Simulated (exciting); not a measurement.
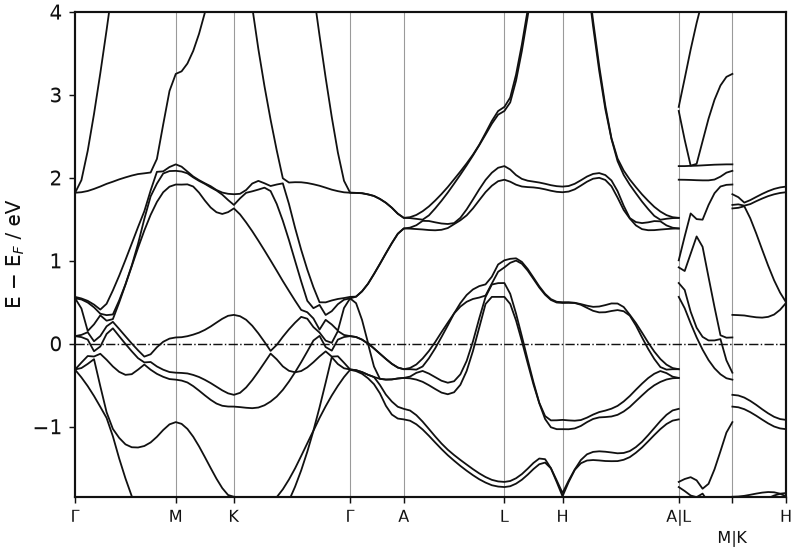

Band structure. Energies are counted from the Fermi level.

Question: What lattice type does the k path imply?

Answer: A hexagonal (primitive) lattice: the path Γ–M–K–Γ–A–L–H–A|L–M|K–H runs through the special points of its Brillouin zone.

Structure: hcp Cr, space group P6_3/mmc (No. 194), 2 atoms in the cell; a = 2.714 Å, c = 4.410 Å (hexagonal axes).

Level of theory: B86bPBE, all-electron LAPW+lo, shipped species files, valence relativity iora*, collinear spin, antiferromagnetic start, no spin-orbit coupling, 9×9×5 k mesh, Methfessel-Paxton smearing of 0.01 eV; code exciting sodium.

Question: Does this material conduct, going by its bands?

Answer: A metal: bands cross the Fermi level along this path.

Question: The run is spin-polarised and the atoms carry moments, yet one set of bands shows. Why?

Answer: The order is antiferromagnetic: the moments cancel, and along this path the two spins have the same bands.

Question: Which levels at K lie nearest to the Fermi level?

Answer: At K the nearest levels lie 0.62 eV below and 0.35 eV above the Fermi level.

The run ends antiferromagnetic, with site moments up to 0.16 μB. The magnetic state is the one that this start led to; another may lie lower. The k mesh is thin for a metal, so its Fermi level is uncertain by some hundredths of an eV. This isn't the form of Cr at room conditions, which is bcc. Bands are joined in order of energy, so crossings between the computed points show as kinks or gaps.

Time and hardware: the B86bPBE band structure behind this (2 atoms in its input) took 9.6 min of wall time on one thread of Intel Xeon Platinum 8259CL (Skylake/Cascade Lake). The command was `OMP_NUM_THREADS=1 exciting_smp`. The host was shared with other jobs, which can slow a run.
